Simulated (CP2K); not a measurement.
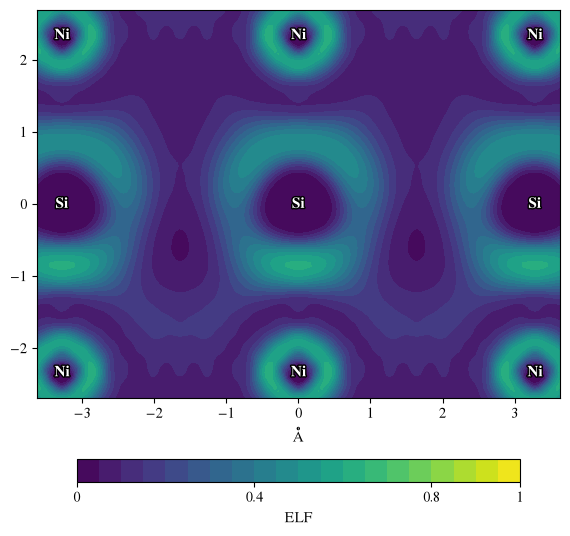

*SiNi. Electron localisation function of the up spins on the (100) plane of the conventional cell.*

Space group Pmmn; a structure from a database of computed crystals, not necessarily the ambient phase; computed pressure about 17 GPa in this cell; spin-polarised, but the moments vanished.

Computed with CP2K 2026.2, Kohn-Sham DFT of a periodic cell, vdW-DF2, GTH-PBE with UZH-TZVP basis (short-range sets on d metals).

```cif
data_structure
_symmetry_space_group_name_H-M 'P 1'
_symmetry_Int_Tables_number 1
_cell_length_a 2.9428
_cell_length_b 3.2803
_cell_length_c 4.6774
_cell_angle_alpha 90.000
_cell_angle_beta 90.000
_cell_angle_gamma 90.000
_cell_volume 45.15
loop_
_atom_site_label
_atom_site_type_symbol
_atom_site_fract_x
_atom_site_fract_y
_atom_site_fract_z
_atom_site_occupancy
Ni1 Ni 0.50000 0.50000 0.34250 1
Ni2 Ni 0.00000 0.00000 0.65750 1
Si1 Si 0.50000 0.50000 0.84314 1
Si2 Si 0.00000 0.00000 0.15686 1
```

### What does the map show?

Atoms in the plane: Ni and Si. Si–Ni (2.34 Å): the ELF is about 0.25 at the midpoint. The features right at Ni lie inside the core regions, where the map follows smoothed inner orbitals and isn't to be read closely.

Cost: the vdW-DF2 single point behind this (4 atoms in its input) took 3 min (wall time) on 2 MPI ranks of Arm Neoverse N1. Launch command: `OMP_NUM_THREADS=1 mpirun -n 2 cp2k.psmp -i sini_scf.inp -o sini_scf.out`. The host was shared with other jobs, which can slow a run.
